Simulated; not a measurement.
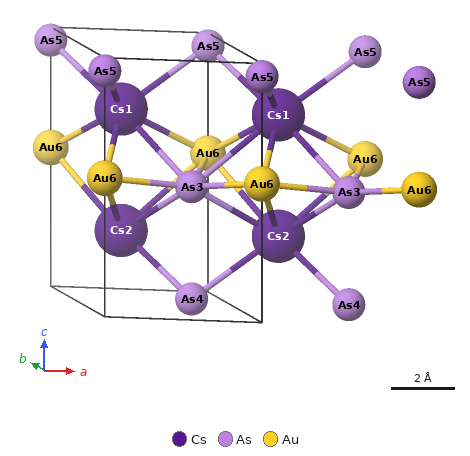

The starting structure (ball-and-stick view of the cell of the calculation, repeated 2 × 1 × 1, seen slightly off an axis; atoms are numbered from 1 in the order of the input). An atom can appear more than once, as a periodic image.

# Geometry relaxation, with input and output: Cs$_{2}$AuAs$_{3}$ (part 1 of 2)

Cs$_{2}$AuAs$_{3}$ (P3m1, 6 atoms in the cell), computed with DFT PBE, scalar-relativistic, plane waves, PAW, no spin polarisation.

The structure was made by a generator, so it may or may not be a known phase. Figures and captions count atoms from 1; the log counts them from 0 in places.

## Input file
```yaml
crystal:
  lattice:
    - [5.12305175, 0.0, 0.0]
    - [-2.56152587, 4.43669296, 0.0]
    - [0.0, 0.0, 8.48638265]
  atoms:
    - { symbol: Cs, position: [0.33333333, 0.66666667, 0.73048693] }
    - { symbol: Cs, position: [0.33333333, 0.66666667, 0.26185635] }
    - { symbol: As, position: [0.66666667, 0.33333333, 0.47781441] }
    - { symbol: As, position: [0.66666667, 0.33333333, 0.04454629] }
    - { symbol: As, position: [0.0, 0.0, 0.94967699] }
    - { symbol: Au, position: [0.0, 0.0, 0.53561807] }
basis:
  ecutwfc: 420
kpoints:
  mp_grid: { grid: [6, 6, 2] }
hamiltonian:
  xc: pbe
scf:
  occupations: { method: gaussian, width: 0.1 }
  lower_state_search: "off"
output:
  forces: true
  stress: true
  eigenvalues: true
relax:
  adjacent_minimum: "off"
  f_tol: 0.04
  max_steps: 70
  cell: { stress_tol: 0.4 }
```

Run as:
```bash
dft run input.yaml --threads 1 --pin off --max-ram 2560MiB --backend cpu --events-out ev --progress --plain --runs-dir out
```

## Log
```
Engine: dft, x86_64-unknown-linux-gnu
Pseudopotentials: kind: paw
Pseudopotential: Cs, paw, valence charge 9, recommended cutoff 420 eV (normal), Cs.paw
Pseudopotential: As, paw, valence charge 15, recommended cutoff 420 eV (normal), As.paw
Pseudopotential: Au, paw, valence charge 19, recommended cutoff 420 eV (normal), Au.paw
Functional definition: PBE
  parameter kappa = 0.804
  parameter beta = 0.06672455060314922
  exchange = pbe_x(kappa = kappa, mu = beta*pi^2/3)
  correlation = pbe_c(beta = beta)
Crystal: 6 atoms, lattice volume = 192.890 Å³
Basis set: ecut = 420 eV, 3803 PW (Γ), exchange–correlation on 72×72×120 points (8 copies of the dense FFT grid, shifted against one another)
Bands: 50, of which v1, the nominal top of the filled ones, is band 41 counted from 1 (40 counted from 0)
Symmetry: 6 space group operations
Space group: P3m1 (ITA 156), of the structure as read, at distance tolerance 5.8e-5 Å
k-points: 14 of 72 (time reversal used)
Non-local potential: Cs, projectors of the file, l = 0: 3, l = 1: 2, l = 2: 2, l = 3: 2
Non-local potential: As, projectors of the file, l = 0: 2, l = 1: 2, l = 2: 3, l = 3: 1
Non-local potential: Au, projectors of the file, l = 0: 3, l = 1: 2, l = 2: 2, l = 3: 1
PAW form: soft (Blöchl's): semilocal exchange-correlation on the pseudo side does not see the compensation charge
PAW one-centre angular grid: Cs, 194 points (default); XC on 64 Gauss nodes
PAW one-centre angular grid: As, 590 points (default); XC on 64 Gauss nodes
PAW one-centre angular grid: Au, 590 points (default); XC on 64 Gauss nodes
Initial density: superposition of atomic densities (neutral atoms: chi_scale 0, normalization atom), corrected by the library's trained network
Initial wavefunctions: pseudopotential atomic-orbital guess
Functional: x = pbe(κ = 0.804, μ = 0.2195149727645171), c = pbe(β = 0.06672455060314922)
SCF iter   1: F=—  HF=-39058.481270 eV  |F-HF|=—  |Δ(HF+E_count)|=         —  Δρ=4.00e-3  dr2=9.29e-2  ethr=1.77e-3  ⟨swp⟩=8.3  Hψ=2748  notcnv=0  defer=7
preconditioner: auto → LDOS  [metal: Δε(μ)=0.028 eV  Ē_g=8.340 eV  σ=0.100 eV  W_gap=0.15  n_scr=36 (ndim 8)  ℏωp=16.9 eV  f_vac=0.023  D(μ)=3.24/eV (n_scr^D=22)  β→1.0]
SCF iter   2: F=—  HF=-39058.474021 eV  |F-HF|=—  |Δ(HF+E_count)|=   7.25e-3  Δρ=2.35e-3  dr2=3.59e-2  ethr=1.13e-4  ⟨swp⟩=2.0  Hψ=1061  notcnv=0  defer=19
SCF iter   3: F=—  HF=-39058.469712 eV  |F-HF|=—  |Δ(HF+E_count)|=   4.31e-3  Δρ=6.00e-4  dr2=2.01e-3  ethr=4.37e-5  ⟨swp⟩=2.0  Hψ=732  notcnv=0  defer=19
SCF iter   4: F=—  HF=-39058.469567 eV  |F-HF|=—  |Δ(HF+E_count)|=   1.44e-4  Δρ=2.77e-4  dr2=3.17e-4  ethr=2.45e-6  ⟨swp⟩=2.3  Hψ=929  notcnv=0  defer=19
SCF iter   5: F=—  HF=-39058.469521 eV  |F-HF|=—  |Δ(HF+E_count)|=   4.61e-5  Δρ=5.79e-5  dr2=1.17e-5  ethr=3.87e-7  ⟨swp⟩=2.4  Hψ=1115  notcnv=0  defer=19
SCF iter   6: F=—  HF=-39058.469450 eV  |F-HF|=—  |Δ(HF+E_count)|=   7.17e-5  Δρ=1.86e-5  dr2=1.28e-6  ethr=1.43e-8  ⟨swp⟩=2.0  Hψ=1174  notcnv=0  defer=19
SCF iter   7: F=—  HF=-39058.469450 eV  |F-HF|=—  |Δ(HF+E_count)|=   1.75e-7  Δρ=6.40e-6  dr2=1.75e-7  ethr=1.56e-9  ⟨swp⟩=2.0  Hψ=1172  notcnv=0  defer=19
SCF iter   8: F=-39058.469450 eV  HF=-39058.469450 eV  |F-HF|=3.95e-9  |Δ(HF+E_count)|=   1.65e-8  Δρ=1.76e-6  dr2=6.73e-9  ethr=1.22e-10  ⟨swp⟩=10.1  Hψ=2712  notcnv=0
SCF 1 converged in 8 iterations: F = -39058.469450 eV  dr2 = 6.73e-9
  greatest PAW one-centre occupation: 1.000 electrons in one spin orbital (limit 2), on the Au atom at site 5 (counted from 0), in its partial waves of l = 0
relax step   1: F+E_penalty+E_count = -39058.46944987 eV  Δ(F+E_penalty+E_count) = +0.000e0 eV  max|allowed force component| = 6.773e-1 eV/Å  Δτ_max = 0.0000 Å  P = -1.275 GPa  Ω = 192.890 Å³  (8 SCF iters, dr2 threshold 1.00e-7 eV, accepted)
Crystal: 6 atoms, lattice volume = 186.584 Å³
Basis set: ecut = 420 eV, 3671 PW (Γ), exchange–correlation on 72×72×120 points (8 copies of the dense FFT grid, shifted against one another)
Initial density: handed on by an earlier stage of this run
Initial wavefunctions: those handed on with the density
SCF iter   1: F=—  HF=-39059.223350 eV  |F-HF|=—  |Δ(HF+E_count)|=         —  Δρ=1.74e-2  dr2=2.61e0  ethr=3.10e-3  ⟨swp⟩=8.6  Hψ=2524  notcnv=0  defer=3
preconditioner: auto → LDOS  [metal: Δε(μ)=0.007 eV  Ē_g=8.375 eV  σ=0.100 eV  W_gap=0.04  n_scr=36 (ndim 8)  ℏωp=17.2 eV  f_vac=0.020  D(μ)=6.29/eV (n_scr^D=36)  β→1.0]
SCF iter   2: F=—  HF=-39059.083336 eV  |F-HF|=—  |Δ(HF+E_count)|=   1.40e-1  Δρ=1.24e-2  dr2=6.57e-1  ethr=3.10e-3  ⟨swp⟩=3.0  Hψ=1193  notcnv=0  defer=43
SCF iter   3: F=—  HF=-39058.917729 eV  |F-HF|=—  |Δ(HF+E_count)|=   1.66e-1  Δρ=2.71e-3  dr2=7.46e-2  ethr=8.01e-4  ⟨swp⟩=2.7  Hψ=1290  notcnv=0  defer=43
SCF iter   4: F=—  HF=-39058.911305 eV  |F-HF|=—  |Δ(HF+E_count)|=   6.42e-3  Δρ=1.03e-3  dr2=4.14e-3  ethr=9.10e-5  ⟨swp⟩=1.4  Hψ=662  notcnv=0  defer=43
SCF iter   5: F=—  HF=-39058.910879 eV  |F-HF|=—  |Δ(HF+E_count)|=   4.26e-4  Δρ=4.56e-4  dr2=1.03e-3  ethr=5.05e-6  ⟨swp⟩=2.0  Hψ=817  notcnv=0  defer=43
SCF iter   6: F=—  HF=-39058.910825 eV  |F-HF|=—  |Δ(HF+E_count)|=   5.37e-5  Δρ=2.26e-4  dr2=2.28e-4  ethr=1.26e-6  ⟨swp⟩=2.6  Hψ=1024  notcnv=0  defer=43
SCF iter   7: F=—  HF=-39058.910734 eV  |F-HF|=—  |Δ(HF+E_count)|=   9.08e-5  Δρ=7.21e-5  dr2=3.05e-5  ethr=2.78e-7  ⟨swp⟩=2.3  Hψ=1144  notcnv=0  defer=43
SCF iter   8: F=—  HF=-39058.910730 eV  |F-HF|=—  |Δ(HF+E_count)|=   4.65e-6  Δρ=2.25e-5  dr2=1.93e-6  ethr=3.72e-8  ⟨swp⟩=2.1  Hψ=1132  notcnv=0  defer=43
SCF iter   9: F=—  HF=-39058.910730 eV  |F-HF|=—  |Δ(HF+E_count)|=   3.79e-8  Δρ=9.27e-6  dr2=9.46e-7  ethr=7.32e-10  ⟨swp⟩=11.8  Hψ=3289  notcnv=0
SCF iter  10: F=-39058.910730 eV  HF=-39058.910730 eV  |F-HF|=3.25e-9  |Δ(HF+E_count)|=   3.98e-8  Δρ=2.44e-6  dr2=2.41e-8  ethr=7.32e-10  ⟨swp⟩=4.1  Hψ=2284  notcnv=0
SCF 2 converged in 10 iterations: F = -39058.910730 eV  dr2 = 2.41e-8
[... from here on the iterations of each SCF are left out, up to the last one ...]
relax step   2: F+E_penalty+E_count = -39058.91072951 eV  Δ(F+E_penalty+E_count) = -4.413e-1 eV  max|allowed force component| = 6.071e-1 eV/Å  Δτ_max = 0.1673 Å  P = -0.164 GPa  Ω = 186.584 Å³  energy of the carried Pulay correction = +4.892e-4 eV  (10 SCF iters, dr2 threshold 6.00e-7 eV, accepted)
Crystal: 6 atoms, lattice volume = 179.132 Å³
Basis set: ecut = 420 eV, 3413 PW (Γ), exchange–correlation on 72×72×120 points (8 copies of the dense FFT grid, shifted against one another)
preconditioner: auto → LDOS  [metal: Δε(μ)=0.016 eV  Ē_g=8.615 eV  σ=0.100 eV  W_gap=0.09  n_scr=36 (ndim 8)  ℏωp=17.5 eV  f_vac=0.013  D(μ)=7.35/eV (n_scr^D=66)  β→1.0]
SCF 3 converged in 11 iterations: F = -39059.387396 eV  dr2 = 1.62e-7
relax step   3: F+E_penalty+E_count = -39059.38739578 eV  Δ(F+E_penalty+E_count) = -4.767e-1 eV  max|allowed force component| = 7.505e-1 eV/Å  Δτ_max = 0.1956 Å  P = +1.787 GPa  Ω = 179.132 Å³  energy of the carried Pulay correction = +1.089e-3 eV  (11 SCF iters, dr2 threshold 6.00e-7 eV, accepted)
Crystal: 6 atoms, lattice volume = 172.396 Å³
Basis set: ecut = 420 eV, 3385 PW (Γ), exchange–correlation on 72×72×120 points (8 copies of the dense FFT grid, shifted against one another)
preconditioner: auto → LDOS  [metal: Δε(μ)=0.006 eV  Ē_g=8.968 eV  σ=0.100 eV  W_gap=0.03  n_scr=36 (ndim 8)  ℏωp=17.9 eV  f_vac=0.021  D(μ)=7.13/eV (n_scr^D=56)  β→1.0]
SCF 4 converged in 10 iterations: F = -39059.801413 eV  dr2 = 2.69e-7
relax step   4: F+E_penalty+E_count = -39059.80141258 eV  Δ(F+E_penalty+E_count) = -4.140e-1 eV  max|allowed force component| = 8.723e-1 eV/Å  Δτ_max = 0.1861 Å  P = +4.595 GPa  Ω = 172.396 Å³  energy of the carried Pulay correction = +1.652e-3 eV  (10 SCF iters, dr2 threshold 6.00e-7 eV, accepted)
Crystal: 6 atoms, lattice volume = 175.213 Å³
Basis set: ecut = 420 eV, 3459 PW (Γ), exchange–correlation on 72×72×120 points (8 copies of the dense FFT grid, shifted against one another)
preconditioner: auto → LDOS  [metal: Δε(μ)=0.048 eV  Ē_g=9.184 eV  σ=0.100 eV  W_gap=0.26  n_scr=36 (ndim 8)  ℏωp=17.7 eV  f_vac=0.026  D(μ)=4.19/eV (n_scr^D=36)  β→1.0]
SCF 5 converged in 9 iterations: F = -39060.287871 eV  dr2 = 2.76e-7
relax step   5: F+E_penalty+E_count = -39060.28787099 eV  Δ(F+E_penalty+E_count) = -4.865e-1 eV  max|allowed force component| = 6.876e-1 eV/Å  Δτ_max = 0.0874 Å  P = +4.064 GPa  Ω = 175.213 Å³  energy of the carried Pulay correction = +1.414e-3 eV  (9 SCF iters, dr2 threshold 6.00e-7 eV, accepted)
Crystal: 6 atoms, lattice volume = 182.259 Å³
Basis set: ecut = 420 eV, 3593 PW (Γ), exchange–correlation on 72×72×120 points (8 copies of the dense FFT grid, shifted against one another)
preconditioner: auto → LDOS  [metal: Δε(μ)=0.025 eV  Ē_g=9.188 eV  σ=0.100 eV  W_gap=0.14  n_scr=36 (ndim 8)  ℏωp=17.4 eV  f_vac=0.036  D(μ)=3.54/eV (n_scr^D=24)  β→1.0]
SCF 6 converged in 10 iterations: F = -39060.707688 eV  dr2 = 5.76e-7
relax step   6: F+E_penalty+E_count = -39060.70768802 eV  Δ(F+E_penalty+E_count) = -4.198e-1 eV  max|allowed force component| = 2.481e-1 eV/Å  Δτ_max = 0.1144 Å  P = +2.285 GPa  Ω = 182.259 Å³  energy of the carried Pulay correction = +8.343e-4 eV  (10 SCF iters, dr2 threshold 6.00e-7 eV, accepted)
Crystal: 6 atoms, lattice volume = 188.061 Å³
Basis set: ecut = 420 eV, 3689 PW (Γ), exchange–correlation on 72×72×120 points (8 copies of the dense FFT grid, shifted against one another)
preconditioner: auto → LDOS  [metal: Δε(μ)=0.085 eV  Ē_g=9.142 eV  σ=0.100 eV  W_gap=0.40  n_scr=38 (ndim 8)  ℏωp=17.1 eV  f_vac=0.045  D(μ)=3.90/eV (n_scr^D=24)  β→1.0]
SCF 7 converged in 9 iterations: F = -39060.881337 eV  dr2 = 1.18e-7
relax step   7: F+E_penalty+E_count = -39060.88133704 eV  Δ(F+E_penalty+E_count) = -1.736e-1 eV  max|allowed force component| = 8.143e-2 eV/Å  Δτ_max = 0.0606 Å  P = +1.093 GPa  Ω = 188.061 Å³  energy of the carried Pulay correction = +3.732e-4 eV  (9 SCF iters, dr2 threshold 6.00e-7 eV, accepted)
Crystal: 6 atoms, lattice volume = 193.965 Å³
Basis set: ecut = 420 eV, 3787 PW (Γ), exchange–correlation on 72×72×120 points (8 copies of the dense FFT grid, shifted against one another)
preconditioner: auto → LDOS  [metal: Δε(μ)=0.057 eV  Ē_g=9.097 eV  σ=0.100 eV  W_gap=0.30  n_scr=50 (ndim 8)  ℏωp=16.9 eV  f_vac=0.054  D(μ)=4.21/eV (n_scr^D=36)  β→1.0]
SCF 8 converged in 9 iterations: F = -39060.908338 eV  dr2 = 4.67e-7
relax step   8: F+E_penalty+E_count = -39060.90833769 eV  Δ(F+E_penalty+E_count) = -2.700e-2 eV  max|allowed force component| = 1.600e-2 eV/Å  Δτ_max = 0.0206 Å  P = -0.216 GPa  Ω = 193.965 Å³  energy of the carried Pulay correction = -8.180e-5 eV  (9 SCF iters, dr2 threshold 6.00e-7 eV, accepted)
Crystal: 6 atoms, lattice volume = 193.079 Å³
Basis set: ecut = 420 eV, 3751 PW (Γ), exchange–correlation on 72×72×120 points (8 copies of the dense FFT grid, shifted against one another)
preconditioner: auto → LDOS  [metal: Δε(μ)=0.031 eV  Ē_g=9.035 eV  σ=0.100 eV  W_gap=0.17  n_scr=50 (ndim 8)  ℏωp=16.9 eV  f_vac=0.053  D(μ)=6.28/eV (n_scr^D=50)  β→1.0]
SCF 9 converged in 6 iterations: F = -39060.910079 eV  dr2 = 2.57e-7
relax step   9: F+E_penalty+E_count = -39060.91007861 eV  Δ(F+E_penalty+E_count) = -1.741e-3 eV  max|allowed force component| = 5.199e-3 eV/Å  Δτ_max = 0.0047 Å  P = -0.024 GPa  Ω = 193.079 Å³  energy of the carried Pulay correction = -1.438e-5 eV  (6 SCF iters, dr2 threshold 6.00e-7 eV, accepted)
Basis set: ecut = 420 eV, 3751 PW (Γ), exchange–correlation on 64×64×150 points (8 copies of the dense FFT grid, shifted against one another)
Initial wavefunctions: pseudopotential atomic-orbital guess (no wavefunctions were taken with the density)
preconditioner: auto → LDOS  [metal: Δε(μ)=0.058 eV  Ē_g=9.047 eV  σ=0.100 eV  W_gap=0.31  n_scr=50 (ndim 8)  ℏωp=16.9 eV  f_vac=0.053  D(μ)=5.74/eV (n_scr^D=38)  β→1.0]
SCF 10 converged in 7 iterations: F = -39061.058700 eV  dr2 = 3.20e-9
relax step  10: F+E_penalty+E_count = -39061.05870003 eV  Δ(F+E_penalty+E_count) = -1.486e-1 eV  max|allowed force component| = 5.521e-3 eV/Å  Δτ_max = 0.0000 Å  P = +0.977 GPa  Ω = 193.079 Å³  stress off target by 2.81e0 GPa  SCF on the basis re-selected at this cell (its energy is not comparable with the rows above)  (7 SCF iters)
basis re-selected at this cell: Δ(F+E_penalty+E_count) = -1.486e-1 eV, ΔP = +1.001 GPa vs the last step (what re-selecting the basis moved, of the pressure what is left beyond the Pulay correction that the steps carried, after the strain that the cell walked since its last selection, with what the two solves' SCF thresholds leave and, on support functions, any second-order correction that the steps lacked; it is no measure of the basis error at this ecutwfc). The dense FFT grid was sized anew with the basis: this SCF ran on 32×32×75 points, the steps before it on 36×36×60, so part of this shift can come from that change (see relax.cell in the input reference). This SCF's stress stands 2.81e0 GPa from its target on what of the cell is left free (relax.cell.stress_tol is 4.00e-1 GPa) and its largest allowed force component is 5.52e-3 eV/Å (relax.f_tol is 4.00e-2 eV/Å): not within both, so this SCF does not close the relaxation
Crystal: 6 atoms, lattice volume = 197.834 Å³
Basis set: ecut = 420 eV, 3835 PW (Γ), exchange–correlation on 64×64×150 points (8 copies of the dense FFT grid, shifted against one another)
preconditioner: auto → LDOS  [metal: Δε(μ)=0.046 eV  Ē_g=9.055 eV  σ=0.100 eV  W_gap=0.25  n_scr=50 (ndim 8)  ℏωp=16.7 eV  f_vac=0.061  D(μ)=4.95/eV (n_scr^D=36)  β→1.0]
SCF 11 converged in 9 iterations: F = -39061.139572 eV  dr2 = 1.70e-7
relax step  11: F+E_penalty+E_count = -39061.13957237 eV  Δ(F+E_penalty+E_count) = -8.087e-2 eV  max|allowed force component| = 2.653e-2 eV/Å  Δτ_max = 0.0113 Å  P = +0.547 GPa  Ω = 197.834 Å³  energy of the carried Pulay correction = -4.018e-4 eV  (9 SCF iters, dr2 threshold 6.00e-7 eV, accepted)
Crystal: 6 atoms, lattice volume = 204.407 Å³
Basis set: ecut = 420 eV, 3993 PW (Γ), exchange–correlation on 64×64×150 points (8 copies of the dense FFT grid, shifted against one another)
preconditioner: auto → LDOS  [insulator: Δε(μ)=0.130 eV  Ē_g=9.005 eV  σ=0.100 eV  W_gap=0.50  n_scr=50 (ndim 8)  ℏωp=16.4 eV  f_vac=0.066  D(μ)=5.50/eV (n_scr^D=38)  ε∞_Penn≈4.3  β→1.0]
SCF 12 converged in 8 iterations: F = -39061.175804 eV  dr2 = 5.07e-7
relax step  12: F+E_penalty+E_count = -39061.17580375 eV  Δ(F+E_penalty+E_count) = -3.623e-2 eV  max|allowed force component| = 1.180e-3 eV/Å  Δτ_max = 0.0009 Å  P = -0.034 GPa  Ω = 204.407 Å³  energy of the carried Pulay correction = -1.120e-3 eV  (8 SCF iters, dr2 threshold 6.00e-7 eV, accepted)
Basis set: ecut = 420 eV, 3993 PW (Γ), exchange–correlation on 64×64×160 points (8 copies of the dense FFT grid, shifted against one another)
iter 1 solved again at ethr=2.52e-7 eV; its pass at ethr=3.10e-3 eV (dr2=2.07e-4 eV) is discarded
SCF iter   1: F=—  HF=-39061.169833 eV  |F-HF|=—  |Δ(HF+E_count)|=         —  Δρ=3.13e-4  dr2=8.18e-6  ethr=2.52e-7  ⟨swp⟩=3.0  Hψ=4437  notcnv=0
preconditioner: auto → LDOS  [metal: Δε(μ)=0.099 eV  Ē_g=8.969 eV  σ=0.100 eV  W_gap=0.46  n_scr=50 (ndim 8)  ℏωp=16.4 eV  f_vac=0.067  D(μ)=6.21/eV (n_scr^D=50)  β→1.0]
SCF iter   2: F=—  HF=-39061.177082 eV  |F-HF|=—  |Δ(HF+E_count)|=   7.25e-3  Δρ=2.10e-5  dr2=2.56e-6  ethr=9.98e-9  ⟨swp⟩=2.0  Hψ=1168  notcnv=0
SCF iter   3: F=—  HF=-39061.177174 eV  |F-HF|=—  |Δ(HF+E_count)|=   9.16e-5  Δρ=1.24e-5  dr2=6.26e-7  ethr=3.12e-9  ⟨swp⟩=2.0  Hψ=1212  notcnv=0
SCF iter   4: F=—  HF=-39061.177178 eV  |F-HF|=—  |Δ(HF+E_count)|=   4.32e-6  Δρ=5.96e-6  dr2=2.34e-7  ethr=7.63e-10  ⟨swp⟩=2.0  Hψ=1214  notcnv=0
SCF iter   5: F=—  HF=-39061.177178 eV  |F-HF|=—  |Δ(HF+E_count)|=   1.24e-7  Δρ=3.04e-6  dr2=5.50e-8  ethr=2.86e-10  ⟨swp⟩=2.0  Hψ=1211  notcnv=0
SCF iter   6: F=—  HF=-39061.177178 eV  |F-HF|=—  |Δ(HF+E_count)|=   1.89e-8  Δρ=1.75e-6  dr2=1.36e-8  ethr=6.70e-11  ⟨swp⟩=2.0  Hψ=1212  notcnv=0
SCF iter   7: F=—  HF=-39061.177178 eV  |F-HF|=—  |Δ(HF+E_count)|=   3.60e-9  Δρ=1.04e-6  dr2=4.42e-9  ethr=4.68e-12  ⟨swp⟩=5.8  Hψ=2473  notcnv=0
SCF iter   8: F=-39061.177178 eV  HF=-39061.177178 eV  |F-HF|=5.68e-10  |Δ(HF+E_count)|=   1.87e-9  Δρ=4.05e-7  dr2=8.27e-10  ethr=4.68e-12  ⟨swp⟩=4.0  Hψ=2034  notcnv=0
SCF 13 converged in 8 iterations: F = -39061.177178 eV  dr2 = 8.27e-10
relax step  13: F+E_penalty+E_count = -39061.17717800 eV  Δ(F+E_penalty+E_count) = -1.374e-3 eV  max|allowed force component| = 8.873e-4 eV/Å  Δτ_max = 0.0000 Å  P = -0.034 GPa  Ω = 204.407 Å³  stress off target by 8.83e-2 GPa  SCF on the basis re-selected at this cell (its energy is not comparable with the rows above)  (8 SCF iters)
```

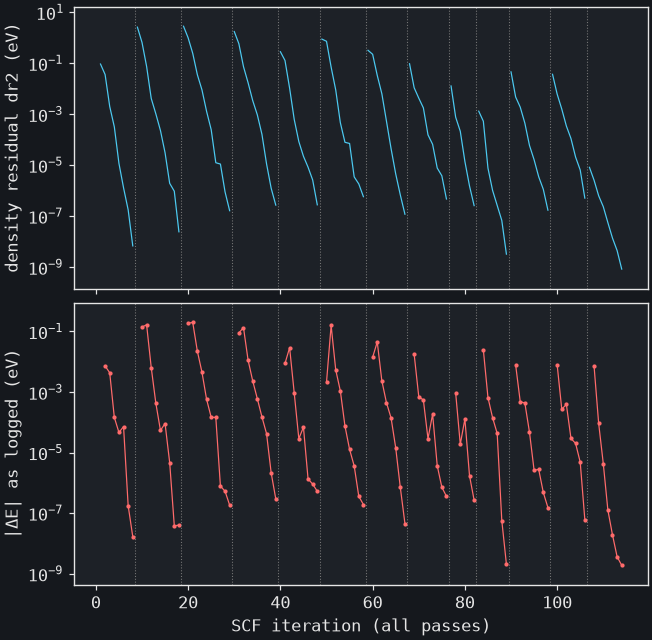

Convergence of the self-consistent field: density residual dr2 and size of the energy change against the SCF iteration. The dotted lines part the SCF passes of the relaxation: geometry steps, rejected trials and re-solves on a re-selected basis. The 13 passes take 6 to 11 iterations each, 114 in all.

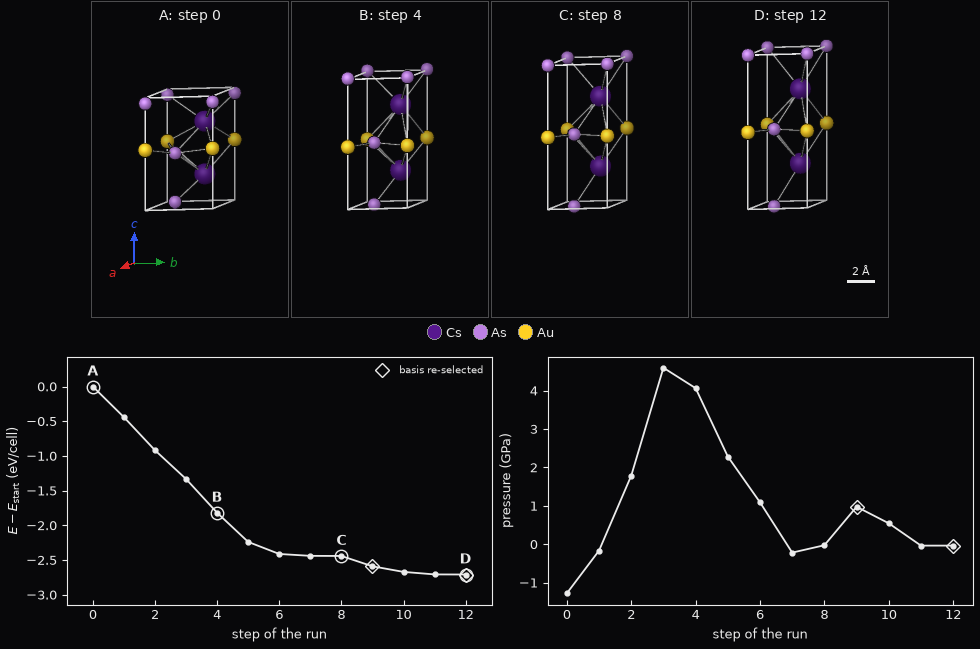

Frames of the relaxation (ball-and-stick view of the cell of the calculation, seen slightly off an axis) above the curves, on which the letters mark them (the first geometry is step 0 here and step 1 in the log).

Cost: the PBE cell relaxation behind this (6 atoms in its input) took 2.8 min (wall time) on one thread of AMD EPYC 7B13 (Zen 3), with a peak memory of 0.55 GiB. The host was shared, and the program was a development build.
